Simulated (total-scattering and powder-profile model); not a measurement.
# Small-angle scattering by a nanoparticle of EuMg

A sphere 3 nm across, with 405 atoms, was cut from crystalline EuMg, and its scattering of X-rays was summed over all pairs of atoms. It lies in vacuum.

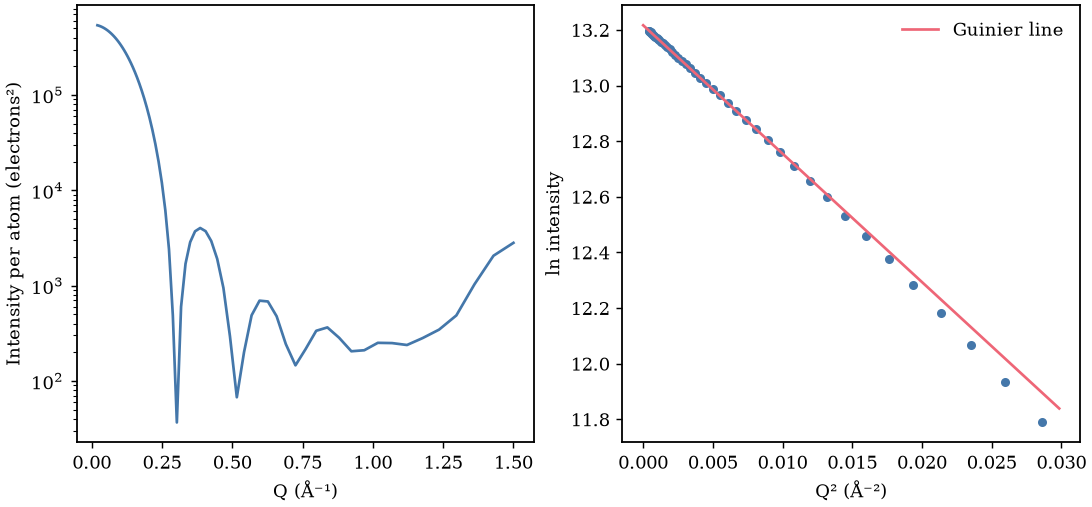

At small Q the intensity follows exp(−Q²R_g²/3). The slope of ln I against Q² is −46.2 Å², so R_g = √(3 × 46.2) = 11.8 Å; the atoms' positions give 11.6 Å. For a smooth sphere R_g = √(3/5) R, 11.6 Å for the radius of 15 Å. The first minimum, at 0.30 Å⁻¹, tells the size too: a sphere has it where QR = 4.49, so R = 14.9 Å. The run says nothing on whether this crystal structure is the stable one.

Unless a measurement is named, the values are calculated.
